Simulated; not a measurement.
# Magnetic order in a calculation of EuP

EuP in the cubic space group Fm3̄m. Collinear spins, PBEsol+U. Arrows show the moments; their direction in space is only a way to draw them. Other atoms are drawn small. Thin lines mark a cell that repeats in the calculation.

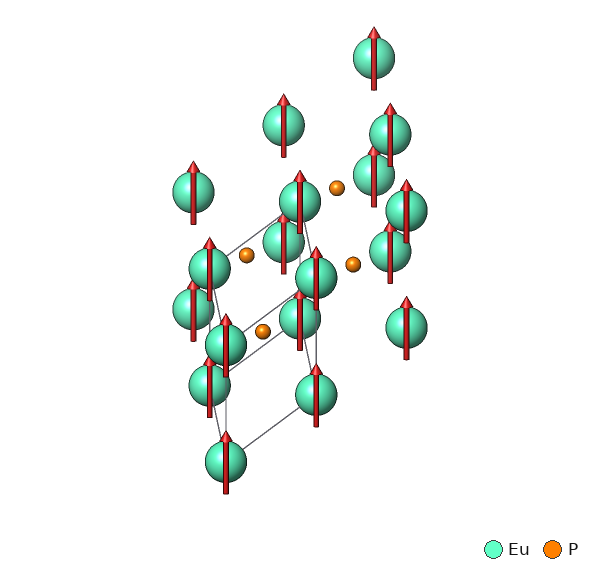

The Eu atoms carry 6.71 μB each, as the program attributes them to the atoms. Weaker moments, up to 0.15 μB on P, have no arrow. The cell that ran holds one such atom, so the moments of all Eu atoms are parallel by construction. Whether this order is the lowest in energy takes runs of other orders to tell.

The run (SCF, PBEsol+U, spin-polarised, EuP, 2 atoms, k-mesh 12×12×12, cutoff 420 eV) took 8.4 s on 2 threads of Arm Neoverse V1, shared host.
